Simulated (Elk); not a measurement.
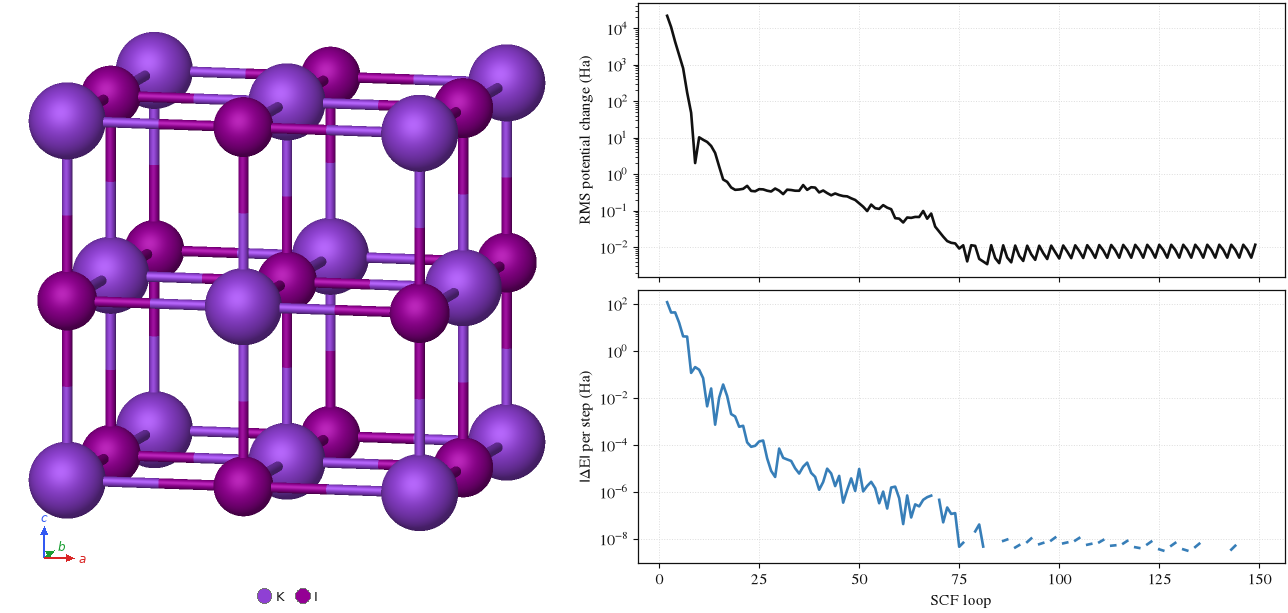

Beside the plot: the structure in its conventional cell.

The plot shows the SCF loops of a calculation: RMS potential change, step-to-step change of the total energy. Energy differences below 3 × 10⁻⁹ Ha aren't drawn. The target for the potential change is 10⁻⁶ Ha, and the program also tests an averaged energy change.

System: KI (Fm-3m, 2 atoms in the cell).
Method: DFT, TB-mBJ exchange potential with LDA correlation, all-electron APW+lo, Dirac cores, scalar-relativistic bands (Elk 11.2.3, patched build); R·Gmax 8, smearing of 0.014 eV, 7×7×7 k-mesh.

Q: How did this run end?

A: The run gave up at step 150 without converging. After 1 sharp jump up on the way, the potential change stalls around 8 × 10⁻³ from about step 72 on.

The Elk run behind this (2 atoms in its input) lasted 5 min of wall time on one thread (processor not recorded).
